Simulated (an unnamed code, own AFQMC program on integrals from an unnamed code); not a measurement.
# NHO (singlet): AFQMC on the coupled-cluster ladder at distance N1–O2 = 0.972 Å, cc-pVDZ

How near does AFQMC come to the top of the ladder for NHO (singlet)?

Computed with the unnamed code, Gaussian basis, and an in-house AFQMC program on its integrals; all values are calculated. Level: cc-pVDZ, frozen cores.

To be run: PBE (unrestricted); r2SCAN (unrestricted); PBE0 (unrestricted); B3LYP (unrestricted); wB97M-V (unrestricted); B2PLYP (unrestricted); CCSD(T) on RHF; CCSDT(Q) on RHF; Phaseless AFQMC, CISD trial on RHF; Free-projection AFQMC, CID trial on RHF; UHF; CCSD(T) on UHF; CCSDT(Q) on UHF; Phaseless AFQMC, CISD trial on UHF.

4 further runs of the same task are left out: 4 that didn't finish.

## 1. What is computed

The geometry derives from a PBE0/def2-TZVP stationary point (not a proven minimum). One bond is set to the value named and the two fragments are kept rigid.

3 atoms, charge 0, spin multiplicity 1.

Atoms are counted from 1 here; the program's logs count them from 0.

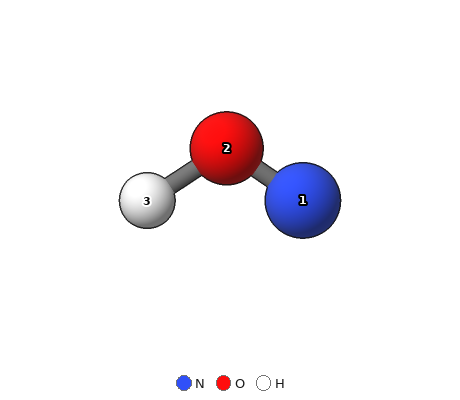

The structure; nitrogen blue, oxygen red, hydrogen white; atoms are numbered from 1 in the order of the file.

## 2. PBE (unrestricted)

Contents of in.yaml:

```yaml
crystal:
  periodic: [false, false, false]
  atoms:
    - {symbol: N, position_ang: [0.000000, 0.045999, 0.544257]}
    - {symbol: O, position_ang: [0.000000, -0.089061, -0.418314]}
    - {symbol: H, position_ang: [0.000000, 0.774485, -0.923148]}
basis:
  gaussian: {orbitals: cc-pVDZ}
magnetization: {spin_polarized: true, initial_magnetization: 0}
hamiltonian: {xc: {name: PBE}}
output: {orbitals: {seedname: orbitals}}
```

On the command line:

```sh
$ dft run in.yaml --threads 1 --pin off --events-out ev --progress --plain --max-ram 1382MiB
```

What it wrote:

```text
Functional definition: PBE
  name "PBE"
  cite "Perdew, Burke & Ernzerhof, Phys. Rev. Lett. 77, 3865 (1996) doi:10.1103/PhysRevLett.77.3865"
  parent pbe
  parameter kappa = 0.804
  parameter beta = 0.06672455060314922
  exchange = pbe_x(kappa = kappa, mu = beta*pi^2/3)
  correlation = pbe_c(beta = beta)
391 factors; their error is unknown
mean field evaluation 1: about -3536.8795 eV, gradient 2.8e1 eV
mean field evaluation 2: about -3522.2316 eV, gradient 5.4e1 eV
mean field evaluation 4: about -3540.2267 eV, gradient 4.7e0 eV
mean field evaluation 8: about -3540.3207 eV, gradient 8.5e-2 eV
mean field evaluation 16: about -3540.3224 eV, gradient 6.0e-1 eV
mean field evaluation 32: about -3536.8795 eV, gradient 2.8e1 eV
mean field -3540.32505495 eV, -130.1045460509 hartree, gradient 1.4e-5 eV, S^2 0.113824; 7 other end points of the search recorded, 0 dependent functions left out
reference -3540.32507255 eV, -130.1045466977 hartree; 8, 8 occupied and 25, 25 virtual orbitals, 391 factors
Total energy: -3540.32507255 eV, -130.1045466977 hartree
```

Run time: 0.94 s. Hardware: 1 thread of Intel Xeon Platinum 8488C (Sapphire Rapids), shared host.

From the report: ⟨S²⟩ of the determinant 0.114 (pure singlet: 0.00).

## 3. r2SCAN (unrestricted)

in.yaml: that of step 2 with these lines changed.

```diff
@@ -9,3 +9,2 @@
 magnetization: {spin_polarized: true, initial_magnetization: 0}
-hamiltonian: {xc: {name: PBE}}
-output: {orbitals: {seedname: orbitals}}
+hamiltonian: {xc: {name: r2SCAN}}
```

The command is unchanged.

What it wrote:

```text
Functional definition: r2SCAN
  name "r2SCAN"
  cite "Furness, Kaplan, Ning, Perdew & Sun, J. Phys. Chem. Lett. 11, 8208 (2020) doi:10.1021/acs.jpclett.0c02405"
  cite "Furness, Kaplan, Ning, Perdew & Sun, J. Phys. Chem. Lett. 11, 9248 (2020) doi:10.1021/acs.jpclett.0c03077"
  parent r2scan
  parameter k0 = 0.174
  parameter k1 = 0.065
  parameter a1 = 4.9479
  exchange = r2scan_x(k0 = k0, k1 = k1, a1 = a1)
  correlation = r2scan_c
391 factors; their error is unknown
mean field evaluation 1: about -3539.4955 eV, gradient 2.5e1 eV
mean field evaluation 2: about -3530.5655 eV, gradient 4.5e1 eV
mean field evaluation 4: about -3542.1818 eV, gradient 3.4e0 eV
mean field evaluation 8: about -3542.2231 eV, gradient 9.8e-2 eV
mean field evaluation 16: about -3542.2497 eV, gradient 7.1e-1 eV
mean field evaluation 32: about -3542.2232 eV, gradient 7.7e-2 eV
mean field -3542.25923066 eV, -130.1756256974 hartree, gradient 1.8e-5 eV, S^2 0.294931; 7 other end points of the search recorded, 0 dependent functions left out
reference -3542.25923580 eV, -130.1756258861 hartree; 8, 8 occupied and 25, 25 virtual orbitals, 391 factors
Total energy: -3542.25923580 eV, -130.1756258861 hartree
```

Run time: 1.6 s. Hardware: 1 thread of Intel Xeon Platinum 8488C (Sapphire Rapids), shared host.

From the report: ⟨S²⟩ of the determinant 0.295 (pure singlet: 0.00).

## 4. PBE0 (unrestricted)

in.yaml: that of step 3 with these lines changed.

```diff
@@ -9,2 +9,3 @@
 magnetization: {spin_polarized: true, initial_magnetization: 0}
-hamiltonian: {xc: {name: r2SCAN}}
+hamiltonian: {xc: {name: PBE0}}
+output: {orbitals: {seedname: orbitals}}
```

The command is unchanged.

What it wrote:

```text
Functional definition: PBE0
  name "PBE0"
  cite "Adamo & Barone, J. Chem. Phys. 110, 6158 (1999) doi:10.1063/1.478522"
  cite "Perdew, Burke & Ernzerhof, Phys. Rev. Lett. 77, 3865 (1996) doi:10.1103/PhysRevLett.77.3865"
  parent pbe
  parameter a = 0.25
  parameter kappa = 0.804
  parameter beta = 0.06672455060314922
  exchange = (1 - a)*pbe_x(kappa = kappa, mu = beta*pi^2/3) + a*exact_x
  correlation = pbe_c(beta = beta)
311 factors; integrals over basis functions are off by at most 1.2e-3 eV
mean field evaluation 1: about -3538.2612 eV, gradient 2.1e1 eV
mean field evaluation 2: about -3535.6675 eV, gradient 3.1e1 eV
mean field evaluation 4: about -3540.3281 eV, gradient 1.8e0 eV
mean field evaluation 8: about -3540.3367 eV, gradient 3.7e-2 eV
mean field evaluation 16: about -3540.3526 eV, gradient 5.1e-1 eV
mean field evaluation 32: about -3540.3367 eV, gradient 1.6e-3 eV
mean field -3540.35487744 eV, -130.1056420071 hartree, gradient 9.5e-6 eV, S^2 0.223646; 5 other end points of the search recorded, 0 dependent functions left out
reference -3540.35489016 eV, -130.1056424746 hartree; 8, 8 occupied and 25, 25 virtual orbitals, 311 factors
Total energy: -3540.35489016 eV, -130.1056424746 hartree
```

Run time: 0.69 s. Hardware: 1 thread of Intel Xeon Platinum 8488C (Sapphire Rapids), shared host.

From the report: ⟨S²⟩ of the determinant 0.224 (pure singlet: 0.00).

## 5. B3LYP (unrestricted)

in.yaml: that of step 4 with these lines changed.

```diff
@@ -9,3 +9,2 @@
 magnetization: {spin_polarized: true, initial_magnetization: 0}
-hamiltonian: {xc: {name: PBE0}}
-output: {orbitals: {seedname: orbitals}}
+hamiltonian: {xc: {name: B3LYP}}
```

Same command.

What it wrote:

```text
Functional definition: B3LYP
  name "B3LYP"
  cite "Stephens, Devlin, Chabalowski & Frisch, J. Phys. Chem. 98, 11623 (1994) doi:10.1021/j100096a001"
  cite "Becke, Phys. Rev. A 38, 3098 (1988) doi:10.1103/PhysRevA.38.3098"
  cite "Lee, Yang & Parr, Phys. Rev. B 37, 785 (1988) doi:10.1103/PhysRevB.37.785"
  cite "Vosko, Wilk & Nusair, Can. J. Phys. 58, 1200 (1980) doi:10.1139/p80-159"
  parameter a0 = 0.2
  parameter ax = 0.72
  parameter ac = 0.81
  exchange = (1 - a0 - ax)*slater_x + ax*b88_x + a0*exact_x
  correlation = (1 - ac)*vwn_rpa_c + ac*lyp_c
311 factors; integrals over basis functions are off by at most 1.2e-3 eV
mean field evaluation 1: about -3541.5664 eV, gradient 2.4e1 eV
mean field evaluation 2: about -3536.5645 eV, gradient 3.8e1 eV
mean field evaluation 4: about -3544.0691 eV, gradient 2.5e0 eV
mean field evaluation 8: about -3544.0893 eV, gradient 7.2e-2 eV
mean field evaluation 16: about -3544.0912 eV, gradient 5.1e-1 eV
mean field evaluation 32: about -3541.5664 eV, gradient 2.4e1 eV
mean field -3544.09343817 eV, -130.2430315800 hartree, gradient 1.1e-5 eV, S^2 0.112169; 4 other end points of the search recorded, 0 dependent functions left out
reference -3544.09357408 eV, -130.2430365744 hartree; 8, 8 occupied and 25, 25 virtual orbitals, 311 factors
Total energy: -3544.09357408 eV, -130.2430365744 hartree
```

Run time: 0.72 s. Hardware: 1 thread of Intel Xeon Platinum 8488C (Sapphire Rapids), shared host.

From the report: ⟨S²⟩ of the determinant 0.112 (pure singlet: 0.00).

## 6. wB97M-V (unrestricted)

in.yaml: that of step 5 with these lines changed.

```diff
@@ -9,2 +9,3 @@
 magnetization: {spin_polarized: true, initial_magnetization: 0}
-hamiltonian: {xc: {name: B3LYP}}
+hamiltonian: {xc: {name: wB97M-V}}
+output: {orbitals: {seedname: orbitals}}
```

The command is unchanged.

What it wrote:

```text
Functional definition: wB97M-V
  name "wB97M-V"
  cite "Mardirossian & Head-Gordon, J. Chem. Phys. 144, 214110 (2016) doi:10.1063/1.4952647"
  cite "Becke, J. Chem. Phys. 107, 8554 (1997) doi:10.1063/1.475007"
  cite "Vydrov & Van Voorhis, J. Chem. Phys. 133, 244103 (2010) doi:10.1063/1.3521275"
  # Of w^i u^j: cxij and so on, Table III.
  parameter omega = 0.3/bohr
  parameter cx = 0.15
  parameter cx01 = 1.007
  parameter cx10 = 0.259
  parameter css00 = 0.443
  parameter css04 = -1.437
  parameter css10 = -4.535
  parameter css20 = -3.390
  parameter css43 = 4.278
  parameter cos00 = 1.000
  parameter cos10 = 1.358
  parameter cos20 = 2.924
  parameter cos21 = -8.812
  parameter cos60 = -1.390
  parameter cos61 = 9.142
  parameter b = 6.0
  parameter c = 0.01
  gx(w, u) = 1 - cx + cx01*u + cx10*w
  gss(w, u) = css00 + css04*u^4 + css10*w + css20*w^2 + css43*w^4*u^3
  gos(w, u) = cos00 + cos10*w + (cos20 + cos21*u)*w^2 + (cos60 + cos61*u)*w^6
  exchange = spin_sum(e_x_unif_sr(omega)*gx(b97_w, b97_u_x)) + cx*exact_x_sr(omega) + exact_x_lr(omega)
  correlation = spin_sum(e_c_pw_mod_same_spin*gss(b97_w, b97_u_same))
      + integral(e_c_pw_mod_opposite_spin*gos(b97_w_opposite, b97_u_opposite)) + vv10(b, c)
311 factors; integrals over basis functions are off by at most 1.2e-3 eV
75 factors; integrals over basis functions are off by at most 6.0e-6 eV
mean field evaluation 1: about -3541.5149 eV, gradient 1.8e1 eV
mean field evaluation 2: about -3542.3019 eV, gradient 1.5e1 eV
mean field evaluation 4: about -3543.0942 eV, gradient 8.9e-1 eV
mean field evaluation 8: about -3543.0978 eV, gradient 1.2e-2 eV
mean field evaluation 16: about -3543.0978 eV, gradient 1.5e-5 eV
mean field -3543.09777050 eV, -130.2064414678 hartree, gradient 1.5e-5 eV, S^2 0.000000; 1 other end points of the search recorded, 0 dependent functions left out
reference -3543.09778922 eV, -130.2064421558 hartree; 8, 8 occupied and 25, 25 virtual orbitals, 311 factors
Total energy: -3543.09778922 eV, -130.2064421558 hartree
```

It took 1.1 s on 1 thread of Intel Xeon Platinum 8488C (Sapphire Rapids), shared host.

From the report: ⟨S²⟩ of the determinant 0.000 (pure singlet: 0.00).

## 7. B2PLYP (unrestricted)

in.yaml: that of step 6 with these lines changed.

```diff
@@ -9,3 +9,3 @@
 magnetization: {spin_polarized: true, initial_magnetization: 0}
-hamiltonian: {xc: {name: wB97M-V}}
-output: {orbitals: {seedname: orbitals}}
+hamiltonian: {xc: {name: B2PLYP}}
+correlation: {electrons: outside_noble_gas}
```

Same command.

What it wrote:

```text
Functional definition: B2PLYP
  name "B2PLYP"
  cite "Grimme, J. Chem. Phys. 124, 034108 (2006) doi:10.1063/1.2148954"
  cite "Becke, Phys. Rev. A 38, 3098 (1988) doi:10.1103/PhysRevA.38.3098"
  cite "Lee, Yang & Parr, Phys. Rev. B 37, 785 (1988) doi:10.1103/PhysRevB.37.785"
  parameter a = 0.53
  parameter c = 0.27
  exchange = (1 - a)*b88_x + a*exact_x
  correlation = (1 - c)*lyp_c + c*(mp2_os + mp2_ss)
311 factors; integrals over basis functions are off by at most 1.2e-3 eV
mean field evaluation 1: about -3536.7724 eV, gradient 1.7e1 eV
mean field evaluation 2: about -3536.7722 eV, gradient 1.7e1 eV
mean field evaluation 4: about -3538.0763 eV, gradient 1.5e0 eV
mean field evaluation 8: about -3538.0841 eV, gradient 2.1e-2 eV
mean field evaluation 16: about -3538.0841 eV, gradient 3.3e-6 eV
mean field evaluation 32: about -3538.0837 eV, gradient 6.7e-3 eV
mean field -3538.11845404 eV, -130.0234549633 hartree, gradient 4.0e-6 eV, S^2 0.298825; 6 other end points of the search recorded, 0 dependent functions left out
2 core orbitals not correlated: weight in the atoms' cores, before any rotation towards them, 1.000 or more for the frozen orbitals, at most 0.000 for the correlated occupied ones
reference -3538.11853617 eV, -130.0234579815 hartree; 6, 6 occupied and 25, 25 virtual orbitals, 311 factors
second order -10.11695380 eV of doubles, -0.00000000 eV of singles
Total energy: -3540.85011370 eV, -130.1238416041 hartree
```

It took 0.88 s on 1 thread of Intel Xeon Platinum 8488C (Sapphire Rapids), shared host.

From the report: ⟨S²⟩ of the determinant 0.299 (pure singlet: 0.00).

## 8. CCSD(T) on RHF

in.yaml: that of step 7 with these lines changed.

```diff
@@ -8,4 +8,3 @@
   gaussian: {orbitals: cc-pVDZ}
-magnetization: {spin_polarized: true, initial_magnetization: 0}
-hamiltonian: {xc: {name: B2PLYP}}
-correlation: {electrons: outside_noble_gas}
+magnetization: {spin_polarized: false}
+correlation: {method: ccsd_t, electrons: outside_noble_gas, hamiltonian_folder: ham}
```

The command is unchanged.

What it wrote:

```text
Functional definition: HF
  name "HF"
  cite "Fock, Z. Phys. 61, 126 (1930) doi:10.1007/BF01340294"
  parent pbe
  exchange = exact_x
  correlation = 0
311 factors; integrals over basis functions are off by at most 1.2e-3 eV
mean field evaluation 1: about -3525.1034 eV, gradient 1.9e1 eV
mean field evaluation 2: about -3525.1070 eV, gradient 1.9e1 eV
mean field evaluation 4: about -3525.9462 eV, gradient 2.1e0 eV
mean field evaluation 8: about -3525.9587 eV, gradient 1.7e-4 eV
mean field evaluation 16: about -3525.9575 eV, gradient 5.5e-1 eV
mean field -3525.95871670 eV, -129.5765928579 hartree, gradient 1.5e-6 eV, S^2 0.000000; 0 other end points of the search recorded, 0 dependent functions left out; unrestricted orbitals would lower it
2 core orbitals not correlated: weight in the atoms' cores, before any rotation towards them, 1.000 or more for the frozen orbitals, at most 0.000 for the correlated occupied ones
reference -3525.95871670 eV, -129.5765928579 hartree; 6, 6 occupied and 25, 25 virtual orbitals, 311 factors
second order -8.50298949 eV of doubles, -0.00000000 eV of singles
cycle   1  -8.71882234 eV  change   -2.2e-1 eV  update   7.0e-2
cycle   2  -8.97313747 eV  change   -2.5e-1 eV  update   2.6e-2
cycle   3  -9.03927203 eV  change   -6.6e-2 eV  update   2.0e-2
cycle   4  -9.02879221 eV  change    1.0e-2 eV  update   1.0e-2
cycle   5  -9.02951050 eV  change   -7.2e-4 eV  update   4.5e-3
cycle   6  -9.03109804 eV  change   -1.6e-3 eV  update   1.1e-3
cycle   7  -9.03071312 eV  change    3.8e-4 eV  update   3.0e-4
cycle   8  -9.03085363 eV  change   -1.4e-4 eV  update   1.1e-4
cycle   9  -9.03085365 eV  change   -2.1e-8 eV  update   4.6e-5
cycle  10  -9.03085110 eV  change    2.6e-6 eV  update   2.2e-5
cycle  11  -9.03085040 eV  change    6.9e-7 eV  update   8.0e-6
perturbative correction -0.23975100 eV, -0.0088106866 hartree
Total energy: -3535.22931810 eV, -129.9172811756 hartree
```

Run time: 0.21 s. Hardware: 1 thread of Intel Xeon Platinum 8488C (Sapphire Rapids), shared host.

From the report: correlation -9.2706 eV; T1 0.026; largest double amplitude 0.07.

This run also writes the integrals to the folder ham.

## 9. CCSDT(Q) on RHF

in.yaml: that of step 8 with these lines changed.

```diff
@@ -9,2 +9,2 @@
 magnetization: {spin_polarized: false}
-correlation: {method: ccsd_t, electrons: outside_noble_gas, hamiltonian_folder: ham}
+correlation: {method: ccsdt_q, electrons: outside_noble_gas}
```

The command is unchanged.

What it wrote:

```text
Functional definition: HF
  name "HF"
  cite "Fock, Z. Phys. 61, 126 (1930) doi:10.1007/BF01340294"
  parent pbe
  exchange = exact_x
  correlation = 0
575 factors; integrals over basis functions are off by at most 1.4e-7 eV
mean field evaluation 1: about -3525.1034 eV, gradient 1.9e1 eV
mean field evaluation 2: about -3525.1070 eV, gradient 1.9e1 eV
mean field evaluation 4: about -3525.9463 eV, gradient 2.1e0 eV
mean field evaluation 8: about -3525.9588 eV, gradient 1.7e-4 eV
mean field evaluation 16: about -3525.9576 eV, gradient 5.5e-1 eV
mean field -3525.95875708 eV, -129.5765943418 hartree, gradient 1.5e-6 eV, S^2 0.000000; 0 other end points of the search recorded, 0 dependent functions left out; unrestricted orbitals would lower it
2 core orbitals not correlated: weight in the atoms' cores, before any rotation towards them, 1.000 or more for the frozen orbitals, at most 0.000 for the correlated occupied ones
reference -3525.95875708 eV, -129.5765943418 hartree; 6, 6 occupied and 25, 25 virtual orbitals, 575 factors
second order -8.50302587 eV of doubles, -0.00000000 eV of singles
cycle   1  -8.71883460 eV  change   -2.2e-1 eV  update   7.8e-2
cycle   2  -9.10387242 eV  change   -3.9e-1 eV  update   3.6e-2
cycle   3  -9.31862184 eV  change   -2.1e-1 eV  update   2.7e-2
cycle   4  -9.27805207 eV  change    4.1e-2 eV  update   1.3e-2
cycle   5  -9.27154718 eV  change    6.5e-3 eV  update   8.6e-3
cycle   6  -9.28866571 eV  change   -1.7e-2 eV  update   2.8e-3
cycle   7  -9.28692972 eV  change    1.7e-3 eV  update   1.2e-3
cycle   8  -9.28579645 eV  change    1.1e-3 eV  update   6.6e-4
cycle   9  -9.28633600 eV  change   -5.4e-4 eV  update   4.6e-4
cycle  10  -9.28622154 eV  change    1.1e-4 eV  update   2.7e-4
cycle  11  -9.28672789 eV  change   -5.1e-4 eV  update   1.3e-4
cycle  12  -9.28675329 eV  change   -2.5e-5 eV  update   4.1e-5
cycle  13  -9.28671391 eV  change    3.9e-5 eV  update   1.6e-5
cycle  14  -9.28673418 eV  change   -2.0e-5 eV  update   5.0e-6
cycle  15  -9.28673271 eV  change    1.5e-6 eV  update   1.9e-6
cycle  16  -9.28673153 eV  change    1.2e-6 eV  update   6.3e-7
cycle  17  -9.28673179 eV  change   -2.6e-7 eV  update   3.1e-7
perturbative correction -0.02473315 eV, -0.0009089266 hartree
Total energy: -3535.27022202 eV, -129.9187843671 hartree
```

Wall time 1.7 s (1 thread of Intel Xeon Platinum 8488C (Sapphire Rapids), shared host).

From the report: correlation -9.3115 eV; T1 0.028; largest double amplitude 0.10.

## 10. Phaseless AFQMC, CISD trial on RHF

It reads the integrals that the CCSD(T) run on this determinant wrote.

On the command line:

```sh
$ afqmc ham --method phaseless --trial cisd --walkers 90 --populations 1 --least-time 40 --time-step 0.005 --steps-per-block 50 --equilibration-blocks 28 --max-blocks 300 --target-error 0.00042 --factor-cut 1e-05 --seed 1613 --release-times 0.24,0.51,0.99,1.62,2.4 --release-step 0.03 --release-every 4 --taylor-order 6
```

What it wrote:

```text
orbitals 31  electrons 6 6  factors 240 of 311
reference energy -129.57659286 Eh
CCSD correlation -0.33187734 Eh in 13 cycles, weight of the determinant in the CISD state 0.8921
energy of the start -129.908470 Eh
 block  time / (1/Eh)  mean weight  energy / Eh
     1     0.250  0.9997  -129.905260
     2     0.500  0.9988  -129.910348
     3     0.750  1.0008  -129.909924
     4     1.000  1.0005  -129.912065
     5     1.250  1.0019  -129.918220
     6     1.500  1.0025  -129.923136
     7     1.750  0.9975  -129.924366
     8     2.000  1.0026  -129.919795
     9     2.250  0.9979  -129.928300
    10     2.500  0.9972  -129.916149
    15     3.750  0.9960  -129.919983
    22     5.500  1.0009  -129.916560
    29     7.250  1.0005  -129.925344
    36     9.000  0.9989  -129.924811
    43    10.750  0.9985  -129.912320
    50    12.500  1.0005  -129.924108
    57    14.250  0.9977  -129.919223
    64    16.000  0.9991  -129.915843
    71    17.750  1.0019  -129.914367
    78    19.500  0.9994  -129.916987
    85    21.250  0.9967  -129.917931
    92    23.000  1.0003  -129.916000
    99    24.750  1.0034  -129.910391
   106    26.500  1.0008  -129.921746
   113    28.250  0.9979  -129.923185
   120    30.000  1.0027  -129.942864
   127    31.750  0.9980  -129.914766
   134    33.500  0.9982  -129.917212
   141    35.250  1.0017  -129.917238
   148    37.000  1.0000  -129.914235
   155    38.750  0.9997  -129.927432
   162    40.500  0.9991  -129.911506
   169    42.250  1.0016  -129.915561
   176    44.000  0.9994  -129.924188
   183    45.750  0.9996  -129.922779
   190    47.500  1.0026  -129.914430
   197    49.250  1.0020  -129.917508
   204    51.000  0.9980  -129.917414
   211    52.750  0.9978  -129.924336
   218    54.500  0.9987  -129.918326
   225    56.250  1.0002  -129.915832
   232    58.000  0.9992  -129.912017
   239    59.750  0.9981  -129.919354
   246    61.500  0.9981  -129.922789
   253    63.250  0.9989  -129.921841
   260    65.000  1.0024  -129.920215
   267    66.750  1.0013  -129.918993
   274    68.500  0.9981  -129.918852
   281    70.250  1.0011  -129.919704
   288    72.000  1.0021  -129.918797
blocks merged  error / Eh  count
     1  0.000345  260
     2  0.000386  130
     4  0.000399  65
     8  0.000378  32
    16  0.000402  16
    32  0.000398  8
released: time / (1/Eh)  energy / Eh  error  mean overlap
  0.24  -129.918740  0.000567  0.9964
  0.51  -129.918000  0.000429  1.0039
  0.99  -129.918933  0.000794  0.9904
  1.62  -129.920079  0.000806  0.9640
  2.40  -129.918221  0.001289  0.9888
energy -129.918728 +/- 0.000402 Eh
```

Energy -3535.2687 ± 0.0110 eV. Caveats: constraint bias not in the error.

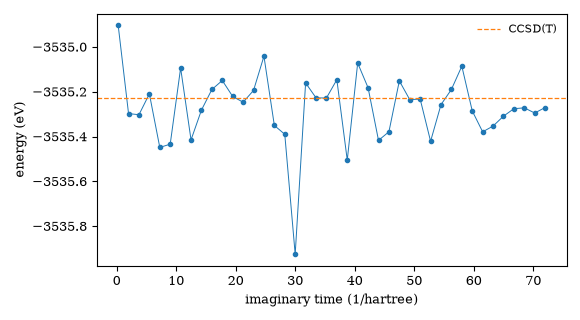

Block energies along the walk.

## 11. Free-projection AFQMC, CID trial on RHF (settings varied)

It reads the integrals that the CCSD(T) run on this determinant wrote.

On the command line:

```sh
$ afqmc ham --method free --trial cid --walkers 20 --time-step 0.05 --max-blocks 30 --target-error 0.00084 --factor-cut 0.001 --seed 6503 --times 0,2,5,8,12 --taylor-order 6
```

What it wrote:

```text
orbitals 31  electrons 6 6  factors 167 of 311
reference energy -129.57659286 Eh
CCSD correlation -0.33186074 Eh in 13 cycles, weight of the determinant in the CISD state 0.8921
repeat  energy at the last time / Eh  error
    10  -129.886702  0.052273
    20  -129.894953  0.027311
    30  -129.880062  0.027343
time / (1/Eh)  energy / Eh  error  mean overlap
  0.00  -129.908845  0.000924  1.1057
  2.00  -129.920464  0.001334  1.2332
  5.00  -129.921261  0.003578  1.1394
  8.00  -129.922776  0.005025  0.9781
 12.00  -129.880062  0.027343  0.6910
energy -129.880062 +/- 0.027343 Eh
```

Energy -3534.2165 ± 0.7440 eV. The run doesn't count as converged. Caveats: remainder of the start not in the error; phase noise grows fast; error above the target.

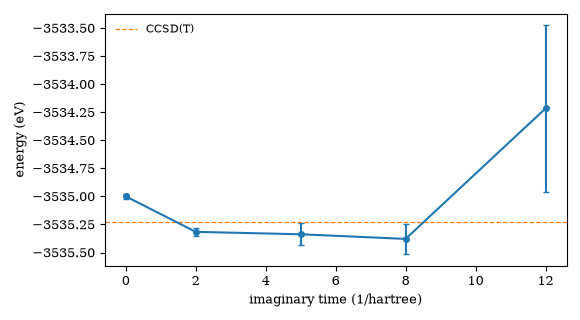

Energy against projection time, with error bars.

(Continued in part 2 of 2.)
